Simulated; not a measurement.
**Sr$_{2}$CuO$_{3}$: single-point calculation (part 1 of 2)**

System: Sr$_{2}$CuO$_{3}$ (Immm, 12 atoms in the cell).
Method: DFT PBE+U, scalar-relativistic, plane waves, PAW, Ueff = 4 eV on Cu d, spin-polarised.

The structure derives from an entry of the Crystallography Open Database. Figures and captions count atoms from 1; the log counts them from 0 in places.

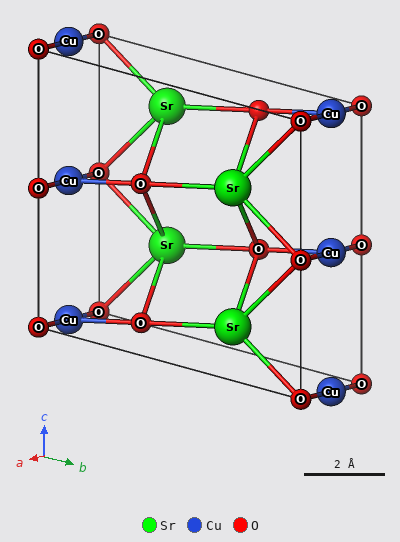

**Figure 1.** The input geometry (ball-and-stick view of the reduced cell, seen slightly off an axis).

## The input
```yaml
crystal:
  lattice:
    - [-1.7679663588, 1.9902141341, 6.3586153948]
    - [-1.7679663588, -1.9902141341, 6.3586153948]
    - [7.0718654353, 0.0, 0.0]
  atoms:
    - { symbol: Sr, position: [0.1466625829, 0.1466625829, 0.3233312915] }
    - { symbol: Sr, position: [0.8533374171, -0.1466625829, 0.1766687085] }
    - { symbol: Cu, position: [0.5, -0.5, 0.0], spin: 1.0 }
    - { symbol: O, position: [0.3442454664, 0.3442454664, 0.4221227332] }
    - { symbol: O, position: [0.6557545336, -0.3442454664, 0.0778772668] }
    - { symbol: O, position: [0.0, 0.0, 0.0] }
    - { symbol: Sr, position: [0.1466625829, 0.1466625829, 0.8233312915] }
    - { symbol: Sr, position: [0.8533374171, -0.1466625829, 0.6766687085] }
    - { symbol: Cu, position: [0.5, -0.5, 0.5], spin: -1.0 }
    - { symbol: O, position: [0.3442454664, 0.3442454664, 0.9221227332] }
    - { symbol: O, position: [0.6557545336, -0.3442454664, 0.5778772668] }
    - { symbol: O, position: [0.0, 0.0, 0.5] }
basis:
  ecutwfc: 420
  ecutrho_ratio: 4
kpoints:
  mp_grid: { grid: [6, 6, 4] }
hamiltonian:
  xc: pbe
  hubbard: { sites: [{ species: Cu, l: d, u_eff: 4.0 }] }
scf:
  occupations: { method: gaussian, width: 0.05 }
  lower_state_search: "off"
output:
  forces: true
  stress: true
  eigenvalues: true
  populations: true
  hubbard: { sites: [{ species: Cu, l: d }] }
magnetization:
  spin_polarized: true
checkpoint:
  read: start.run
  write: ck
  compress: false
  write_wavefunctions: false
  write_every: 100000
```

Hardware: 4 threads of Intel Xeon (Sapphire Rapids), 16 GiB of memory available, shared host.

Run as:
```bash
dft run input.yaml --threads 4 --pin off --max-ram 10240MiB --backend cpu --events-out ev --progress --plain --runs-dir out
```

## What the program printed
```
Sr: projections on atomic orbitals take those of the free atom [Ar 3d10] 4s2 4p6 5s2, of charge +0.00 (hamiltonian.pseudopotentials.projection_atoms); the dataset's partial waves leave at most 2.8e-6 of an orbital's norm unspanned inside its sphere
Cu: projections on atomic orbitals take those of the free atom [Ne] 3s2 3p6 3d10 4s1, of charge +0.00 (hamiltonian.pseudopotentials.projection_atoms); the dataset's partial waves leave at most 2.0e-6 of an orbital's norm unspanned inside its sphere
O: projections on atomic orbitals take those of the free atom [He] 2s2 2p4, of charge +0.00 (hamiltonian.pseudopotentials.projection_atoms); the dataset's partial waves leave at most 1.9e-8 of an orbital's norm unspanned inside its sphere
Engine: dft, x86_64-unknown-linux-gnu
Pseudopotentials: kind: paw
Pseudopotential: Sr, paw, valence charge 10, recommended cutoff 420 eV (normal), Sr.paw
Pseudopotential: Cu, paw, valence charge 19, recommended cutoff 420 eV (normal), Cu.paw
Pseudopotential: O, paw, valence charge 6, recommended cutoff 420 eV (normal), O.paw
Functional definition: PBE
  parameter kappa = 0.804
  parameter beta = 0.06672455060314922
  exchange = pbe_x(kappa = kappa, mu = beta*pi^2/3)
  correlation = pbe_c(beta = beta)
Crystal: 12 atoms, lattice volume = 178.989 Å³
Basis set: ecut = 420 eV, 3515 PW (Γ), exchange–correlation on 96×96×96 points (8 copies of the dense FFT grid, shifted against one another)
Bands: 70, of which v1, the nominal top of the filled ones, is band 57 counted from 1 (56 counted from 0)
Symmetry: 4 space group operations
Space group: C2/m (ITA 12), of the structure as read, at distance tolerance 5.6e-5 Å
Magnetic group: BNS 12.63 (UNI 70), of the structure as read, at distance tolerance 5.6e-5 Å
k-points: 47 of 144
Non-local potential: Sr, projectors of the file, l = 0: 3, l = 1: 2, l = 2: 2
Non-local potential: Cu, projectors of the file, l = 0: 3, l = 1: 2, l = 2: 3, l = 3: 1
Non-local potential: O, projectors of the file, l = 0: 2, l = 1: 2, l = 2: 1
PAW form: soft (Blöchl's): semilocal exchange-correlation on the pseudo side does not see the compensation charge
PAW one-centre angular grid: Sr, 110 points (default); XC on 64 Gauss nodes
PAW one-centre angular grid: Cu, 590 points (default); XC on 64 Gauss nodes
PAW one-centre angular grid: O, 110 points (default); XC on 64 Gauss nodes
Initial density: read from a saved state, or passed on in memory by an earlier SCF of this step, an earlier step, the calling program or the single point that the run made first
Stability of the state it starts from, as read at its close in the collinear treatment: not read negative (Ritz values of 1 − χ₀K, real part plus size of imaginary part, from 0.73 to 0.84, by its mixing steps under the symmetry group of the SCF that read it); its run was given moments
Starting moments: Σ|m| = 2 μB on 2 of 12 sites; this step starts from the density that it was given
Initial wavefunctions: pseudopotential atomic-orbital guess
Functional: x = pbe(κ = 0.804, μ = 0.2195149727645171), c = pbe(β = 0.06672455060314922)
the translation (0, 0, 0.5) carries every atom to within crystal.symmetry.tolerance of an atom of its element with the starting moment reversed, but both spin channels are solved: the run starts from a saved state that isn't shown to keep it, or this solve from the single point that its walk made first
iter 1 solved again at ethr=6.02e-6 eV; its pass at ethr=3.10e-3 eV (dr2=6.86e-3 eV) is discarded
SCF iter   1: F=—  HF=-30840.096595 eV  |F-HF|=—  |Δ(HF+E_count)|=         —  Δρ=5.65e-3 (↑5.65e-3 ↓5.65e-3)  dr2=4.57e-3  dr2_m=5.11e-2  M=-0.000 μB ∫|m|=0.747 μB  β_m=0.30  ethr=6.02e-6  ⟨swp⟩=3.8  Hψ=47887  notcnv=0  defer=1
preconditioner: auto → Kerker (q_TF=auto, 2.531 Å⁻¹)  [metal: Δε(μ)=0.005 eV  Ē_g=13.370 eV  σ=0.050 eV  W_gap=0.06  n_scr=50 (ndim 8)  ℏωp=26.3 eV  f_vac=0.012  D(μ)=12.47/eV (n_scr^D=132)]
spin=Collinear: Kerker preconditioning applied to the charge; magnetization (m = ρ↑ − ρ↓) channel mixes plain (no charge-response kernel on spin).
SCF iter   2: F=—  HF=-30840.116137 eV  |F-HF|=—  |Δ(HF+E_count)|=   1.95e-2  Δρ=1.01e-2 (↑1.01e-2 ↓1.01e-2)  dr2=1.19e-2  dr2_m=1.65e-1  M=0.000 μB ∫|m|=0.406 μB  β_m=0.34  ethr=4.01e-6  ⟨swp⟩=2.0  Hψ=9178  notcnv=0  recentre
SCF iter   3: F=—  HF=-30840.089469 eV  |F-HF|=—  |Δ(HF+E_count)|=   2.67e-2  Δρ=7.51e-4 (↑7.50e-4 ↓7.51e-4)  dr2=1.94e-3  dr2_m=4.12e-4  M=0.000 μB ∫|m|=1.204 μB  β_m=0.32  ethr=4.01e-6  ⟨swp⟩=2.0  Hψ=12043  notcnv=0
SCF iter   4: F=—  HF=-30840.089446 eV  |F-HF|=—  |Δ(HF+E_count)|=   2.24e-5  Δρ=6.13e-4 (↑6.12e-4 ↓6.13e-4)  dr2=2.68e-4  dr2_m=5.48e-4  M=-0.000 μB ∫|m|=1.151 μB  β_m=0.66  ethr=1.71e-6  ⟨swp⟩=1.0  Hψ=7152  notcnv=0
SCF iter   5: F=—  HF=-30840.089537 eV  |F-HF|=—  |Δ(HF+E_count)|=   9.08e-5  Δρ=7.27e-4 (↑7.27e-4 ↓6.89e-4)  dr2=1.27e-4  dr2_m=7.77e-4  M=0.000 μB ∫|m|=1.134 μB  β_m=0.83  ethr=2.35e-7  ⟨swp⟩=2.0  Hψ=10498  notcnv=0
SCF iter   6: F=—  HF=-30840.089438 eV  |F-HF|=—  |Δ(HF+E_count)|=   9.96e-5  Δρ=6.91e-4 (↑2.98e-4 ↓6.91e-4)  dr2=4.25e-4  dr2_m=3.58e-4  M=-0.001 μB ∫|m|=1.155 μB  β_m=0.92  ethr=1.12e-7  ⟨swp⟩=2.0  Hψ=10492  notcnv=0
SCF iter   7: F=—  HF=-30840.089733 eV  |F-HF|=—  |Δ(HF+E_count)|=   2.96e-4  Δρ=1.48e-3 (↑8.22e-4 ↓1.48e-3)  dr2=1.60e-3  dr2_m=1.94e-3  M=-0.002 μB ∫|m|=1.104 μB  β_m=0.61  ethr=1.12e-7  ⟨swp⟩=2.0  Hψ=7410  notcnv=0  recentre
SCF iter   8: F=—  HF=-30840.089364 eV  |F-HF|=—  |Δ(HF+E_count)|=   3.69e-4  Δρ=1.34e-4 (↑1.34e-4 ↓1.17e-4)  dr2=1.80e-5  dr2_m=2.15e-5  M=0.000 μB ∫|m|=1.185 μB  β_m=0.81  ethr=1.12e-7  ⟨swp⟩=2.0  Hψ=9532  notcnv=0
SCF iter   9: F=—  HF=-30840.089581 eV  |F-HF|=—  |Δ(HF+E_count)|=   2.17e-4  Δρ=6.18e-5 (↑6.18e-5 ↓2.98e-5)  dr2=9.51e-6  dr2_m=2.34e-6  M=0.000 μB ∫|m|=1.199 μB  β_m=0.77  ethr=1.58e-8  ⟨swp⟩=2.1  Hψ=8624  notcnv=0
SCF iter  10: F=—  HF=-30840.089581 eV  |F-HF|=—  |Δ(HF+E_count)|=   5.93e-8  Δρ=8.04e-5 (↑4.90e-5 ↓8.04e-5)  dr2=2.09e-5  dr2_m=2.77e-6  M=0.002 μB ∫|m|=1.197 μB  β_m=0.64  ethr=8.34e-9  ⟨swp⟩=2.0  Hψ=8582  notcnv=0
SCF iter  11: F=—  HF=-30840.089581 eV  |F-HF|=—  |Δ(HF+E_count)|=   4.21e-7  Δρ=1.00e-4 (↑1.00e-4 ↓7.00e-5)  dr2=2.95e-5  dr2_m=6.03e-6  M=0.004 μB ∫|m|=1.195 μB  β_m=0.65  ethr=8.34e-9  ⟨swp⟩=1.0  Hψ=6218  notcnv=0
SCF iter  12: F=—  HF=-30840.089583 eV  |F-HF|=—  |Δ(HF+E_count)|=   2.34e-6  Δρ=1.55e-4 (↑1.55e-4 ↓1.11e-4)  dr2=5.97e-5  dr2_m=1.72e-5  M=0.008 μB ∫|m|=1.194 μB  β_m=0.58  ethr=8.34e-9  ⟨swp⟩=1.0  Hψ=6218  notcnv=0
SCF iter  13: F=—  HF=-30840.089580 eV  |F-HF|=—  |Δ(HF+E_count)|=   3.87e-6  Δρ=2.22e-5 (↑2.22e-5 ↓1.76e-5)  dr2=1.48e-6  dr2_m=3.30e-7  M=0.001 μB ∫|m|=1.195 μB  β_m=0.56  ethr=8.34e-9  ⟨swp⟩=1.4  Hψ=6484  notcnv=0
SCF iter  14: F=—  HF=-30840.089582 eV  |F-HF|=—  |Δ(HF+E_count)|=   1.90e-6  Δρ=1.16e-4 (↑6.14e-5 ↓1.16e-4)  dr2=2.24e-5  dr2_m=9.32e-6  M=-0.006 μB ∫|m|=1.193 μB  β_m=0.48  ethr=1.29e-9  ⟨swp⟩=2.0  Hψ=9025  notcnv=0  recentre
SCF iter  15: F=—  HF=-30840.089580 eV  |F-HF|=—  |Δ(HF+E_count)|=   1.92e-6  Δρ=2.53e-5 (↑1.11e-5 ↓2.53e-5)  dr2=9.13e-7  dr2_m=4.36e-7  M=-0.001 μB ∫|m|=1.195 μB  β_m=0.58  ethr=1.29e-9  ⟨swp⟩=1.6  Hψ=6901  notcnv=0
SCF iter  16: F=—  HF=-30840.089580 eV  |F-HF|=—  |Δ(HF+E_count)|=   2.51e-8  Δρ=1.86e-5 (↑1.86e-5 ↓9.98e-6)  dr2=2.64e-7  dr2_m=3.06e-7  M=0.000 μB ∫|m|=1.195 μB  β_m=0.48  ethr=8.01e-10  ⟨swp⟩=1.0  Hψ=6177  notcnv=0
SCF iter  17: F=—  HF=-30840.089580 eV  |F-HF|=—  |Δ(HF+E_count)|=   2.24e-8  Δρ=1.50e-5 (↑8.54e-6 ↓1.50e-5)  dr2=1.53e-7  dr2_m=2.05e-7  M=-0.000 μB ∫|m|=1.195 μB  β_m=0.74  ethr=2.32e-10  ⟨swp⟩=1.0  Hψ=6160  notcnv=0
iter 18 did not close the SCF: its close was put off for a magnetic moment that had not settled (scf_convergence_deferred on its scf_iter line)
SCF iter  18: F=-30840.089580 eV  HF=-30840.089580 eV  |F-HF|=4.15e-9  |Δ(HF+E_count)|=   3.84e-8  Δρ=4.99e-6 (↑4.99e-6 ↓3.53e-6)  dr2=1.68e-8  dr2_m=2.70e-8  M=-0.000 μB ∫|m|=1.196 μB  β_m=0.87  ethr=8.77e-11  ⟨swp⟩=7.3  Hψ=22697  notcnv=0
SCF iter  19: F=—  HF=-30840.089580 eV  |F-HF|=—  |Δ(HF+E_count)|=   2.93e-8  Δρ=1.50e-5 (↑7.89e-6 ↓1.50e-5)  dr2=3.34e-7  dr2_m=1.62e-7  M=-0.001 μB ∫|m|=1.196 μB  β_m=0.64  ethr=1.48e-11  ⟨swp⟩=2.0  Hψ=8392  notcnv=0  recentre
iter 20 did not close the SCF: its close was put off for a magnetic moment that had not settled (scf_convergence_deferred on its scf_iter line)
SCF iter  20: F=-30840.089579 eV  HF=-30840.089580 eV  |F-HF|=2.09e-8  |Δ(HF+E_count)|=   2.82e-8  Δρ=6.51e-6 (↑3.21e-6 ↓6.51e-6)  dr2=3.91e-8  dr2_m=3.40e-8  M=-0.000 μB ∫|m|=1.196 μB  β_m=0.59  ethr=1.48e-11  ⟨swp⟩=1.9  Hψ=17098  notcnv=0
iter 21 did not close the SCF: its close was put off for a magnetic moment that had not settled (scf_convergence_deferred on its scf_iter line)
SCF iter  21: F=-30840.089580 eV  HF=-30840.089580 eV  |F-HF|=1.75e-9  |Δ(HF+E_count)|=   6.16e-9  Δρ=2.68e-6 (↑1.22e-6 ↓2.68e-6)  dr2=4.74e-9  dr2_m=5.89e-9  M=-0.000 μB ∫|m|=1.196 μB  β_m=0.80  ethr=1.48e-11  ⟨swp⟩=1.1  Hψ=13168  notcnv=0
SCF iter  22: F=-30840.089580 eV  HF=-30840.089580 eV  |F-HF|=3.93e-10  |Δ(HF+E_count)|=   1.17e-9  Δρ=1.05e-6 (↑4.80e-7 ↓1.05e-6)  dr2=8.50e-10  dr2_m=8.55e-10  M=-0.000 μB ∫|m|=1.196 μB  ethr=4.16e-12  ⟨swp⟩=1.0  Hψ=13355  notcnv=0
The SCF converged. Along the directions that its mixing steps explored, a Ritz value of the dielectric operator 1 − χ₀K read negative at each of the last 4 readings (its real part and the size of its imaginary part sum to between -2.2 and -1.8).
SCF 1 converged in 22 iterations: F = -30840.089580 eV  dr2 = 8.50e-10
  greatest PAW one-centre occupation: 1.000 electrons in one spin orbital (limit 2), on the Cu atom at site 8 (counted from 0), in its partial waves of l = 0
```

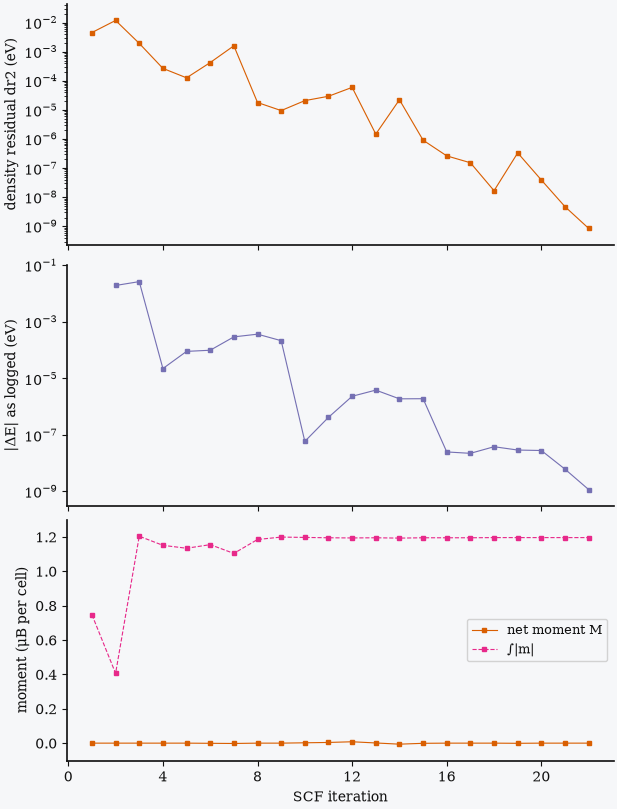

**Figure 2.** Convergence of the self-consistent field: density residual dr2, size of the energy change and magnetic moment against the SCF iteration. The residual falls unevenly and jumps up by a factor of two or more 7 times on the way down. The net moment stays at 0.0 μB per cell.

```
No search for a lower state was made along the close's negative reading: the deck asks for none (scf.lower_state_search: off) (following: asked_to_warn; scf.lower_state_search in the input reference).
SCF converged after 22 iterations
Magnetization: -0.0000 μB (57.0000 up, 57.0000 down)
Absolute magnetization: 1.1843 μB (∫|ρ↑−ρ↓|, with the PAW one-centre terms)
Spin contamination: 0.4787 ħ² per cell (⟨S²⟩ above its minimum at these occupations)
Per-site moments (μB) at R_I (Å): [(-0.002127463152396658, 1.0364916909369617), (0.002127352183327473, 1.0364916909369621), (0.3216584030207048, 0.8170661195060542), (-0.056412266040457765, 0.8170661195060546), (0.056409611969981295, 0.8170661195060542), (0.09856634828067706, 0.8209633303162499), (0.002127352183327581, 1.0364916909369617), (-0.0021274631523966695, 1.0364916909369621), (-0.3216717688161713, 0.8170661195060542), (0.05640961196998139, 0.8170661195060546), (-0.05641226604045776, 0.8170661195060542), (-0.09857100647271846, 0.8209633303162499)]
Free energy (F): -30840.089580 eV
Harris-Foulkes:  -30840.089580 eV  (|F-HF|=3.93e-10)
Internal energy: -30840.079103 eV  (E = F + TS)
E sigma→0 (E₀):  -30840.084341 eV
Entropy (-TS):   -0.010477 eV (-0.873 meV/atom)
Fermi energy:    9.572807 eV
```

The PBE+U single point behind this (12 atoms in its input) took 31 s of wall time on 4 threads of Intel Xeon Platinum 8488C (Sapphire Rapids). The machine was shared with other jobs. The program was a development build.
